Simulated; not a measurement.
# Formation energy and levels of the hydrogen on a lattice site H_O in Al2O3 (R-3c), part 2 of 2

Charge states of H_O in Al2O3 (R-3c), set against the band edges. Model: a cell of 80 host atoms with 1 O taken out and 1 H put in.

Place-levels on PBEsol runs: charge-transition levels and formation energies with image-charge correction and potential alignment at the atomic sites; PAW set soft_1.

So far. Step 3 (Levels against the band edges, PBEsol): The host's formation energy from the elements is -3.093 eV per atom; it sets how far the chemical potentials can move.

### Step 3. Levels against the band edges, PBEsol (continued)

Limit set by the element alone; other compounds of these elements are not counted. Chemical potentials from the elements' reference states: Al 0.00 eV, O -5.15 eV, H 0.00 eV. Formation energies (Al-rich), with the Fermi level at the valence top and at the conduction bottom (gap 6.04 eV):

```csv
charge,at valence top (eV),at conduction bottom (eV),correction included (eV)
+2,-2.74,9.34,-0.07
+1,-2.74,3.30,0.12
0,3.02,3.02,0.00
−1,8.97,2.93,0.32
```

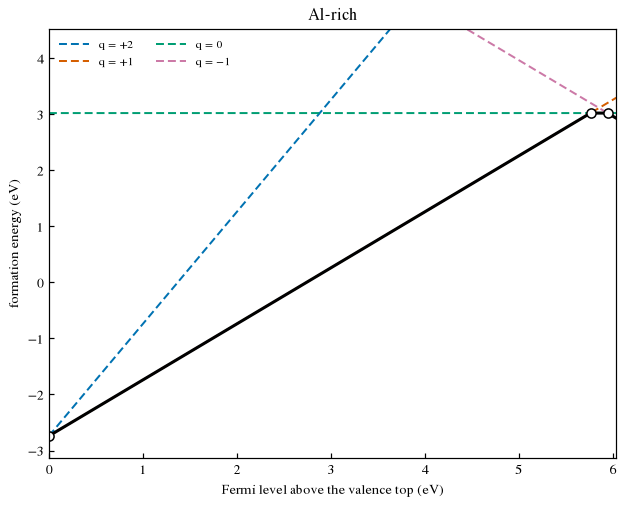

Formation energy against Fermi level; the thick line follows the lowest charge state and circles mark the transition levels.

Limit set by the element alone; other compounds of these elements are not counted. Chemical potentials from the elements' reference states: O 0.00 eV, Al -7.73 eV, H 0.00 eV. Formation energy by charge state (O-rich; gap 6.04 eV):

```csv
charge,at valence top (eV),at conduction bottom (eV),correction included (eV)
+2,2.42,14.49,-0.07
+1,2.42,8.45,0.12
0,8.18,8.18,0.00
−1,14.12,8.09,0.32
```

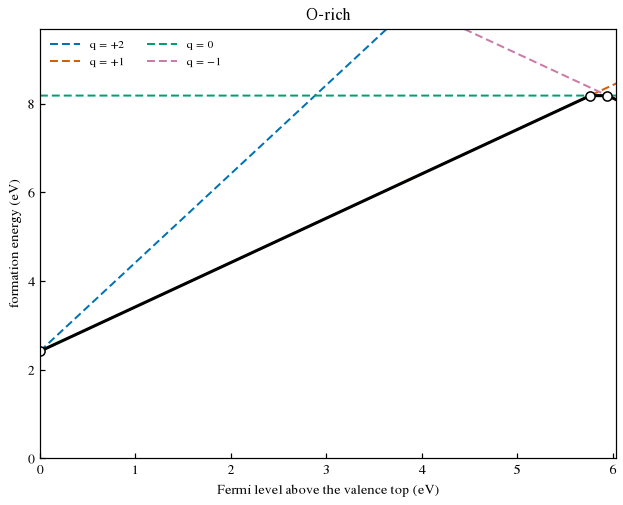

Formation energy against Fermi level; the thick line follows the lowest charge state and circles mark the transition levels.

### Step 4. The same at the relaxations' own k-points

The relaxations' own energies give the levels at their sampling, for comparison.

The input, levels.relax_mesh.yaml:

```yaml
host:
  run: host.relax.run
states: [qm1.relax.run, q0_M1.relax.run, qp1.relax.run, qp2_M1.relax.run]
chemical_potentials:
  O:
    energy: -558.291301
    dataset: <sha256 of the dataset>
  H:
    energy: -15.609228
    dataset: "<sha256 of the dataset>"
```

Launch:

```bash
$ dft place-levels levels.relax_mesh.yaml -- --threads 4 --pin off --max-ram 7536MiB
```

Log:

```text
[...]
(+1/0) 5.756 eV above the valence edge, 0.281 eV under the conduction edge
(0/-1) 5.891 eV above the valence edge, 0.146 eV under the conduction edge
formation energy of charge +2: +2.355 eV with the Fermi level at the valence edge
formation energy of charge +1: +2.355 eV with the Fermi level at the valence edge
formation energy of charge 0: +8.111 eV with the Fermi level at the valence edge
formation energy of charge -1: +14.002 eV with the Fermi level at the valence edge
  edges by pbesol, gap 6.036 eV; the host is sampled to repeats of 9.55 Å
[... the lines on each state left out ...]
```

Wall time 0.15 s (4 threads of Arm Neoverse V1, shared host).

Levels between neighbouring charges, in eV above the valence top:

```csv
,gap (eV),(+2/+1),(+1/0),(0/−1)
"one point at (¼, ¼, ¼)",6.04,0.00,5.76,5.89
a 2×2×2 shifted mesh,6.04,0.00,5.76,5.95
```

Going from one point at (¼, ¼, ¼) to a 2×2×2 shifted mesh moves the levels that carry no band-filling term by up to 0.05 eV and formation energies against the elements by up to 0.12 eV; band-filling terms, which differ between samplings, are in these energies.

### Step 5. Outcome

| Quantity | Value |
| --- | --- |
| gap of the host | 6.04 eV (PBEsol) |
| level (plus 2/plus 1) | 0.00 eV above the valence top (-0.52 eV above the valence top without the band-filling term) |
| level (plus 1/0) | 5.76 eV above the valence top |
| level (0/minus 1) | 5.95 eV above the valence top |
| lowest of the charges placed, just above the valence top (0.02 eV) | +1 |
| lowest of the charges placed, just below the conduction bottom (0.02 eV) | −1 |
| lowest formation energy at mid-gap of the charges run, Al-rich | 0.28 eV |
| lowest formation energy at mid-gap of the charges run, O-rich | 5.43 eV |

In words: Of the charges placed (−1, 0, +1 and +2), the lowest changes at 5.76 eV (+1/0) and 5.95 eV (0/−1) above the valence top, in a gap of 6.04 eV. (0/−1) lies nearer to a band edge than the share of the finite-size correction in it (0.32 eV), and that correction holds for a localised charge alone. (0/−1) lies 0.09 eV from a band edge, less than the doubt on such levels. Charges below −1 were not placed, so these runs say nothing of levels that involve them. States placed: +2 at 1 μB; +1 at 0 μB; 0 at 1 μB; −1 at 0 μB. Other spin states or structures, where not listed, weren't placed. The program finds carriers beyond a band edge of the host and adds a band-filling term at charge +2 (-0.52 eV); steps to such a charge show no bound level, and a defect level inside a band would be read the same way. H is taken at its element; compounds, which aren't counted here, bound the chemical potentials and would shift these formation energies. Going from one point at (¼, ¼, ¼) to a 2×2×2 shifted mesh moves the levels that carry no band-filling term by up to 0.05 eV and formation energies against the elements by up to 0.12 eV; band-filling terms, which differ between samplings, are in these energies. Limits: PBEsol makes the gap too small and tends to spread out bound carriers; where a gas molecule sets a chemical potential or the host's formation energy, its binding is uncorrected; force components of up to 0.13 eV/Å remain in a run at the final settings.

Calculation against experiment:

```
                                                                                                 quantity  measured           PBEsol
band gap (least gap of the host; the measured gap is an optical one, which needn't be the least gap) (eV)       8.7  6.04 (-2.66 eV)
```

Measured values from pmc:5906618 (2018).

Verdict: The band gap is off by -2.66 eV: a clear miss. Local and semilocal functionals usually give gaps below the measured ones. An optical gap can lie under the band gap by the exciton's binding. Zero-point and thermal motion shift the measured gap.

[Logs are printed without paths, hosts, clocks, repeated set-up lines and the standing remarks that a program may print on its own settings, such as how far it seeks lower states.]

[Hosts, paths, dates, database ids (printed as entryN), source tags and the programs' standing remarks are cut or masked in the printed files.]

[Where a table of states has a column of steps, it counts the stored structures, which are thinned; the runs took as many ionic steps or more.]

[A defect's name tells the site on which it was built; relaxed atoms can leave that site.]

[For some hosts the program warned that the k-mesh of the response run may be too coarse for force constants and the static dielectric constant; such warnings are not shown here.]
